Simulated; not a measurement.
# CuClO (singlet): PBE, r2SCAN, PBE0, B3LYP, BHLYP, wB97M-V, B2PLYP, RKS PBE0, RPA-PBE over displaced geometries, def2-SVP

Aim: run CuClO (singlet) with these functionals over displaced geometries, and hold them against the top wave-function level at the same points.

The runs use an electronic-structure code, Gaussian basis; def2-SVP, all electrons in the functionals, frozen cores in the correlation of double hybrids and RPA.

The runs, in order: PBE, r2SCAN, PBE0, B3LYP, BHLYP, wB97M-V, B2PLYP, RKS PBE0, RPA-PBE, at charge 0, singlet; displaced geometry v1; displaced geometry v2 (not every functional at every point).

14 further runs of the same task are left out: 6 that didn't finish, 8 set aside as unsound or not needed. Runs told in other sessions of the task aren't counted.

## (1) The geometry

The geometry is a PBE0/def2-TZVP stationary point (not a proven minimum).

3 atoms, charge 0, spin multiplicity 1.

Atoms are counted from 1 here; the program's logs count them from 0.

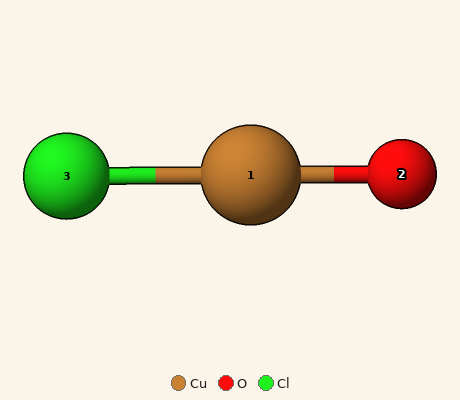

The structure; copper orange, oxygen red, chlorine green; atoms are numbered from 1 in the order of the file.

Geometry (Å):

```xyz
3

Cu    0.0000    0.0000   -0.1228
O     0.0000    0.0000   -1.8030
Cl    0.0000    0.0000    1.9259
```

No dispersion term is added; wB97M-V holds VV10 nonlocal correlation. B3LYP takes the VWN-RPA correlation.

The geometry shown and the zero of energy belong to the point charge 0, singlet. The yardstick, UCCSD(T), and other wave-function levels (R restricted, U unrestricted, valence and pair active spaces) come from earlier runs.

## (2) PBE, charge 0, singlet

in.yaml reads:

```yaml
crystal:
  periodic: [false, false, false]
  atoms:
    - {symbol: Cu, position_ang: [0.000000, 0.000000, -0.122833]}
    - {symbol: O, position_ang: [0.000000, 0.000000, -1.803033]}
    - {symbol: Cl, position_ang: [0.000000, 0.000000, 1.925867]}
basis:
  gaussian: {orbitals: def2-SVP}
magnetization: {spin_polarized: true, initial_magnetization: 0}
hamiltonian: {xc: {name: PBE}}
output: {orbitals: {seedname: orbitals}}
```

The run is started by

```bash
$ dft run in.yaml --threads 1 --pin off --events-out ev --progress --plain --max-ram 2393MiB
```

The program printed (excerpt; [...] marks lines left out):

```text
Functional definition: PBE
  name "PBE"
  cite "Perdew, Burke & Ernzerhof, Phys. Rev. Lett. 77, 3865 (1996) doi:10.1103/PhysRevLett.77.3865"
  parent pbe
[...]
722 factors; their error is unknown
[...]
mean field -59183.21785750 eV, -2174.9431404372 hartree, gradient 1.4e-5 eV, S^2 1.002203; 23 other end points of the search recorded, 0 dependent functions left out
reference -59183.21792175 eV, -2174.9431427984 hartree; 27, 27 occupied and 36, 36 virtual orbitals, 722 factors
Total energy: -59183.21792175 eV, -2174.9431427984 hartree
```

Wall time 36 s (1 thread of AMD EPYC 7R43, shared host).

From the report: ⟨S²⟩ of the determinant 1.002 (pure singlet: 0.00). The determinant of PBE (⟨S²⟩ 1.00) is far from a pure spin state, so its energy mixes those of several spin states; that is harmless only where they are near-degenerate.

## (3) PBE, displaced geometry v1

in.yaml reads:

```yaml
crystal:
  periodic: [false, false, false]
  atoms:
    - {symbol: Cu, position_ang: [-0.015433, -0.009008, -0.101194]}
    - {symbol: O, position_ang: [-0.016266, -0.025151, -1.792547]}
    - {symbol: Cl, position_ang: [0.031698, 0.034159, 1.893740]}
basis:
  gaussian: {orbitals: def2-SVP}
magnetization: {spin_polarized: true, initial_magnetization: 0}
hamiltonian: {xc: {name: PBE}}
output: {orbitals: {seedname: orbitals}}
```

Launched as before.

The program printed (excerpt; [...] marks lines left out):

```text
Functional definition: PBE
  name "PBE"
  cite "Perdew, Burke & Ernzerhof, Phys. Rev. Lett. 77, 3865 (1996) doi:10.1103/PhysRevLett.77.3865"
  parent pbe
[...]
722 factors; their error is unknown
[...]
mean field -59183.16650590 eV, -2174.9412533007 hartree, gradient 2.1e-6 eV, S^2 1.002221; 26 other end points of the search recorded, 0 dependent functions left out
reference -59183.16656998 eV, -2174.9412556556 hartree; 27, 27 occupied and 36, 36 virtual orbitals, 722 factors
Total energy: -59183.16656998 eV, -2174.9412556556 hartree
```

Wall time 48 s (1 thread of AMD EPYC 7R43, shared host).

From the report: ⟨S²⟩ of the determinant 1.002 (pure singlet: 0.00). The determinant of PBE (⟨S²⟩ 1.00) is far from a pure spin state, so its energy mixes those of several spin states; that is harmless only where they are near-degenerate.

From charge 0, singlet: +51.4 meV.

## (4) PBE, displaced geometry v2

in.yaml reads:

```yaml
crystal:
  periodic: [false, false, false]
  atoms:
    - {symbol: Cu, position_ang: [0.084376, 0.005225, -0.127836]}
    - {symbol: O, position_ang: [-0.080498, 0.013599, -1.796442]}
    - {symbol: Cl, position_ang: [-0.003878, -0.018825, 1.924278]}
basis:
  gaussian: {orbitals: def2-SVP}
magnetization: {spin_polarized: true, initial_magnetization: 0}
hamiltonian: {xc: {name: PBE}}
output: {orbitals: {seedname: orbitals}}
```

Same command.

The program printed (excerpt; [...] marks lines left out):

```text
Functional definition: PBE
  name "PBE"
  cite "Perdew, Burke & Ernzerhof, Phys. Rev. Lett. 77, 3865 (1996) doi:10.1103/PhysRevLett.77.3865"
  parent pbe
[...]
722 factors; their error is unknown
[...]
mean field -59183.20406843 eV, -2174.9426336983 hartree, gradient 9.0e-6 eV, S^2 1.002156; 27 other end points of the search recorded, 0 dependent functions left out
reference -59183.20413279 eV, -2174.9426360635 hartree; 27, 27 occupied and 36, 36 virtual orbitals, 722 factors
Total energy: -59183.20413279 eV, -2174.9426360635 hartree
```

Run time: 52 s. Hardware: 1 thread of AMD EPYC 7R43, shared host.

From the report: ⟨S²⟩ of the determinant 1.002 (pure singlet: 0.00). The determinant of PBE (⟨S²⟩ 1.00) is far from a pure spin state, so its energy mixes those of several spin states; that is harmless only where they are near-degenerate.

From charge 0, singlet: +13.8 meV.

## (5) r2SCAN, charge 0, singlet

in.yaml reads:

```yaml
crystal:
  periodic: [false, false, false]
  atoms:
    - {symbol: Cu, position_ang: [0.000000, 0.000000, -0.122833]}
    - {symbol: O, position_ang: [0.000000, 0.000000, -1.803033]}
    - {symbol: Cl, position_ang: [0.000000, 0.000000, 1.925867]}
basis:
  gaussian: {orbitals: def2-SVP}
magnetization: {spin_polarized: true, initial_magnetization: 0}
hamiltonian: {xc: {name: r2SCAN}}
```

Same command.

The program printed (excerpt; [...] marks lines left out):

```text
Functional definition: r2SCAN
  name "r2SCAN"
  cite "Furness, Kaplan, Ning, Perdew & Sun, J. Phys. Chem. Lett. 11, 8208 (2020) doi:10.1021/acs.jpclett.0c02405"
  cite "Furness, Kaplan, Ning, Perdew & Sun, J. Phys. Chem. Lett. 11, 9248 (2020) doi:10.1021/acs.jpclett.0c03077"
  parent r2scan
[...]
722 factors; their error is unknown
[...]
mean field -59195.09291676 eV, -2175.3795408159 hartree, gradient 1.5e-5 eV, S^2 1.005406; 19 other end points of the search recorded, 0 dependent functions left out
reference -59195.09297522 eV, -2175.3795429641 hartree; 27, 27 occupied and 36, 36 virtual orbitals, 722 factors
Total energy: -59195.09297522 eV, -2175.3795429641 hartree
```

It took 94 s on 1 thread of AMD EPYC 7R43, shared host.

From the report: ⟨S²⟩ of the determinant 1.005 (pure singlet: 0.00). The determinant of r2SCAN (⟨S²⟩ 1.01) is far from a pure spin state, so its energy mixes those of several spin states; that is harmless only where they are near-degenerate.

## (6) r2SCAN, displaced geometry v1

in.yaml reads:

```yaml
crystal:
  periodic: [false, false, false]
  atoms:
    - {symbol: Cu, position_ang: [-0.015433, -0.009008, -0.101194]}
    - {symbol: O, position_ang: [-0.016266, -0.025151, -1.792547]}
    - {symbol: Cl, position_ang: [0.031698, 0.034159, 1.893740]}
basis:
  gaussian: {orbitals: def2-SVP}
magnetization: {spin_polarized: true, initial_magnetization: 0}
hamiltonian: {xc: {name: r2SCAN}}
output: {forces: true}
```

The command is unchanged.

The program printed:

```text
Functional definition: r2SCAN
  name "r2SCAN"
  cite "Furness, Kaplan, Ning, Perdew & Sun, J. Phys. Chem. Lett. 11, 8208 (2020) doi:10.1021/acs.jpclett.0c02405"
  cite "Furness, Kaplan, Ning, Perdew & Sun, J. Phys. Chem. Lett. 11, 9248 (2020) doi:10.1021/acs.jpclett.0c03077"
  parent r2scan
  parameter k0 = 0.174
  parameter k1 = 0.065
  parameter a1 = 4.9479
  exchange = r2scan_x(k0 = k0, k1 = k1, a1 = a1)
  correlation = r2scan_c
722 factors; their error is unknown
mean field evaluation 1: about -59177.3088 eV, gradient 5.4e1 eV
mean field evaluation 2: about -58980.1296 eV, gradient 1.4e2 eV
mean field evaluation 4: about -59174.8992 eV, gradient 6.4e1 eV
mean field evaluation 8: about -59193.8969 eV, gradient 3.5e0 eV
mean field evaluation 16: about -59195.0867 eV, gradient 1.9e-1 eV
mean field evaluation 32: about -59195.0514 eV, gradient 6.6e-6 eV
mean field evaluation 64: about -59182.6135 eV, gradient 2.1e1 eV
mean field evaluation 96: about -59195.0712 eV, gradient 1.5e0 eV
mean field evaluation 128: about -59193.9074 eV, gradient 1.1e-1 eV
mean field evaluation 160: about -59194.8986 eV, gradient 5.4e0 eV
mean field evaluation 192: about -59194.2126 eV, gradient 3.5e0 eV
mean field evaluation 224: about -59195.0529 eV, gradient 1.0e-2 eV
mean field evaluation 256: about -59194.3047 eV, gradient 1.2e0 eV
mean field evaluation 288: about -59184.1561 eV, gradient 3.9e1 eV
mean field evaluation 320: about -59193.4600 eV, gradient 3.3e0 eV
mean field evaluation 352: about -59194.6927 eV, gradient 1.8e0 eV
mean field -59195.05141651 eV, -2175.3780157098 hartree, gradient 2.3e-10 eV, S^2 1.005432; 24 other end points of the search recorded, 0 dependent functions left out
the calculation of the forces begins
reference -59195.05147598 eV, -2175.3780178953 hartree; 27, 27 occupied and 36, 36 virtual orbitals, 722 factors
Total energy: -59195.05147598 eV, -2175.3780178953 hartree
Atom 0 at    -0.015433    -0.009008    -0.101194 Å, force     0.001128    -0.008903    -1.022185 eV/Å
Atom 1 at    -0.016266    -0.025151    -1.792547 Å, force    -0.019035    -0.013774    -0.411569 eV/Å
Atom 2 at     0.031698     0.034159     1.893740 Å, force     0.017907     0.022677     1.433754 eV/Å
Dipole moment:    -0.013076    -0.007304    -0.050430 e Å
```

It took 4.3 min on 1 thread of AMD EPYC 7R43, shared host.

From the report: ⟨S²⟩ of the determinant 1.005 (pure singlet: 0.00). The determinant of r2SCAN (⟨S²⟩ 1.01) is far from a pure spin state, so its energy mixes those of several spin states; that is harmless only where they are near-degenerate.

From charge 0, singlet: +41.5 meV.

## (7) r2SCAN, displaced geometry v2

in.yaml reads:

```yaml
crystal:
  periodic: [false, false, false]
  atoms:
    - {symbol: Cu, position_ang: [0.084376, 0.005225, -0.127836]}
    - {symbol: O, position_ang: [-0.080498, 0.013599, -1.796442]}
    - {symbol: Cl, position_ang: [-0.003878, -0.018825, 1.924278]}
basis:
  gaussian: {orbitals: def2-SVP}
magnetization: {spin_polarized: true, initial_magnetization: 0}
hamiltonian: {xc: {name: r2SCAN}}
output: {forces: true}
```

The command is unchanged.

The program printed:

```text
Functional definition: r2SCAN
  name "r2SCAN"
  cite "Furness, Kaplan, Ning, Perdew & Sun, J. Phys. Chem. Lett. 11, 8208 (2020) doi:10.1021/acs.jpclett.0c02405"
  cite "Furness, Kaplan, Ning, Perdew & Sun, J. Phys. Chem. Lett. 11, 9248 (2020) doi:10.1021/acs.jpclett.0c03077"
  parent r2scan
  parameter k0 = 0.174
  parameter k1 = 0.065
  parameter a1 = 4.9479
  exchange = r2scan_x(k0 = k0, k1 = k1, a1 = a1)
  correlation = r2scan_c
722 factors; their error is unknown
mean field evaluation 1: about -59177.1055 eV, gradient 5.5e1 eV
mean field evaluation 2: about -58980.2292 eV, gradient 1.4e2 eV
mean field evaluation 4: about -59182.8216 eV, gradient 5.3e1 eV
mean field evaluation 8: about -59193.9629 eV, gradient 3.4e0 eV
mean field evaluation 16: about -59195.0740 eV, gradient 2.3e0 eV
mean field evaluation 32: about -59195.0793 eV, gradient 5.2e-6 eV
mean field evaluation 64: about -59195.0794 eV, gradient 4.4e-4 eV
mean field evaluation 96: about -59195.0793 eV, gradient 1.5e-2 eV
mean field evaluation 128: about -59195.0482 eV, gradient 2.8e0 eV
mean field evaluation 160: about -59195.0793 eV, gradient 3.4e-2 eV
mean field evaluation 192: about -59195.0794 eV, gradient 1.3e-3 eV
mean field evaluation 224: about -59194.5126 eV, gradient 4.0e-3 eV
mean field evaluation 256: about -59194.5670 eV, gradient 6.6e-1 eV
mean field evaluation 288: about -59195.0793 eV, gradient 2.1e-4 eV
mean field evaluation 320: about -59195.0793 eV, gradient 2.6e-4 eV
mean field evaluation 352: about -59191.4594 eV, gradient 2.0e1 eV
mean field evaluation 384: about -59194.9301 eV, gradient 1.1e0 eV
mean field -59195.07936246 eV, -2175.3790427047 hartree, gradient 1.4e-10 eV, S^2 1.005388; 20 other end points of the search recorded, 0 dependent functions left out
the calculation of the forces begins
reference -59195.07942085 eV, -2175.3790448504 hartree; 27, 27 occupied and 36, 36 virtual orbitals, 722 factors
Total energy: -59195.07942085 eV, -2175.3790448504 hartree
Atom 0 at     0.084376     0.005225    -0.127836 Å, force    -0.103053    -0.009480     0.475892 eV/Å
Atom 1 at    -0.080498     0.013599    -1.796442 Å, force     0.029196     0.009073    -0.794146 eV/Å
Atom 2 at    -0.003878    -0.018825     1.924278 Å, force     0.073857     0.000407     0.318254 eV/Å
Dipole moment:     0.076677     0.004428    -0.083129 e Å
```

It took 6.4 min on 1 thread of AMD EPYC 7R43, shared host.

From the report: ⟨S²⟩ of the determinant 1.005 (pure singlet: 0.00). The determinant of r2SCAN (⟨S²⟩ 1.01) is far from a pure spin state, so its energy mixes those of several spin states; that is harmless only where they are near-degenerate.

From charge 0, singlet: +13.6 meV.

## (8) PBE0, charge 0, singlet

in.yaml reads:

```yaml
crystal:
  periodic: [false, false, false]
  atoms:
    - {symbol: Cu, position_ang: [0.000000, 0.000000, -0.122833]}
    - {symbol: O, position_ang: [0.000000, 0.000000, -1.803033]}
    - {symbol: Cl, position_ang: [0.000000, 0.000000, 1.925867]}
basis:
  gaussian: {orbitals: def2-SVP}
magnetization: {spin_polarized: true, initial_magnetization: 0}
hamiltonian: {xc: {name: PBE0}}
output: {orbitals: {seedname: orbitals}}
```

Same command.

The program printed (excerpt; [...] marks lines left out):

```text
Functional definition: PBE0
  name "PBE0"
  cite "Adamo & Barone, J. Chem. Phys. 110, 6158 (1999) doi:10.1063/1.478522"
  cite "Perdew, Burke & Ernzerhof, Phys. Rev. Lett. 77, 3865 (1996) doi:10.1103/PhysRevLett.77.3865"
  parent pbe
[...]
634 factors; integrals over basis functions are off by at most 1.1e-3 eV
[...]
mean field -59183.64600253 eV, -2174.9588744770 hartree, gradient 1.4e-5 eV, S^2 1.006564; 13 other end points of the search recorded, 0 dependent functions left out
reference -59183.64605408 eV, -2174.9588763712 hartree; 27, 27 occupied and 36, 36 virtual orbitals, 634 factors
Total energy: -59183.64605408 eV, -2174.9588763712 hartree
```

It took 22 s on 1 thread of AMD EPYC 7R43, shared host.

From the report: ⟨S²⟩ of the determinant 1.007 (pure singlet: 0.00). The determinant of PBE0 (⟨S²⟩ 1.01) is far from a pure spin state, so its energy mixes those of several spin states; that is harmless only where they are near-degenerate.

## (9) PBE0, displaced geometry v1

in.yaml reads:

```yaml
crystal:
  periodic: [false, false, false]
  atoms:
    - {symbol: Cu, position_ang: [-0.015433, -0.009008, -0.101194]}
    - {symbol: O, position_ang: [-0.016266, -0.025151, -1.792547]}
    - {symbol: Cl, position_ang: [0.031698, 0.034159, 1.893740]}
basis:
  gaussian: {orbitals: def2-SVP}
magnetization: {spin_polarized: true, initial_magnetization: 0}
hamiltonian: {xc: {name: PBE0}}
output: {forces: true, orbitals: {seedname: orbitals}}
```

Launched as before.

The program printed:

```text
Functional definition: PBE0
  name "PBE0"
  cite "Adamo & Barone, J. Chem. Phys. 110, 6158 (1999) doi:10.1063/1.478522"
  cite "Perdew, Burke & Ernzerhof, Phys. Rev. Lett. 77, 3865 (1996) doi:10.1103/PhysRevLett.77.3865"
  parent pbe
  parameter a = 0.25
  parameter kappa = 0.804
  parameter beta = 0.06672455060314922
  exchange = (1 - a)*pbe_x(kappa = kappa, mu = beta*pi^2/3) + a*exact_x
  correlation = pbe_c(beta = beta)
634 factors; integrals over basis functions are off by at most 1.1e-3 eV
mean field evaluation 1: about -59165.1790 eV, gradient 5.5e1 eV
mean field evaluation 2: about -58986.6439 eV, gradient 1.4e2 eV
mean field evaluation 4: about -59174.0923 eV, gradient 4.7e1 eV
mean field evaluation 8: about -59182.3067 eV, gradient 2.5e-1 eV
mean field evaluation 16: about -59182.4174 eV, gradient 5.1e-3 eV
mean field evaluation 32: about -59183.3572 eV, gradient 1.7e0 eV
mean field evaluation 64: about -59183.6074 eV, gradient 2.5e-3 eV
mean field evaluation 96: about -59183.6072 eV, gradient 1.3e-1 eV
mean field evaluation 128: about -59183.6072 eV, gradient 7.7e-2 eV
mean field evaluation 160: about -59183.6070 eV, gradient 6.5e-3 eV
mean field evaluation 192: about -59183.6070 eV, gradient 1.9e-2 eV
mean field evaluation 224: about -59183.1656 eV, gradient 7.1e0 eV
mean field evaluation 256: about -59183.4268 eV, gradient 4.4e0 eV
mean field evaluation 288: about -59183.6073 eV, gradient 3.1e-6 eV
mean field evaluation 320: about -59183.6070 eV, gradient 6.5e-3 eV
mean field -59183.60734447 eV, -2174.9574538193 hartree, gradient 1.3e-10 eV, S^2 1.006529; 13 other end points of the search recorded, 0 dependent functions left out
the calculation of the forces begins
reference -59183.60739562 eV, -2174.9574556991 hartree; 27, 27 occupied and 36, 36 virtual orbitals, 634 factors
Total energy: -59183.60739562 eV, -2174.9574556991 hartree
Atom 0 at    -0.015433    -0.009008    -0.101194 Å, force    -0.015703    -0.013080    -0.524363 eV/Å
Atom 1 at    -0.016266    -0.025151    -1.792547 Å, force    -0.011075    -0.014976    -0.989088 eV/Å
Atom 2 at     0.031698     0.034159     1.893740 Å, force     0.026779     0.028055     1.513451 eV/Å
Dipole moment:    -0.014658    -0.008660    -0.107374 e Å
```

It took 3.5 min on 1 thread of AMD EPYC 7R43, shared host.

From the report: ⟨S²⟩ of the determinant 1.007 (pure singlet: 0.00). The determinant of PBE0 (⟨S²⟩ 1.01) is far from a pure spin state, so its energy mixes those of several spin states; that is harmless only where they are near-degenerate.

From charge 0, singlet: +38.7 meV.

(Continued in part 2 of 3.)
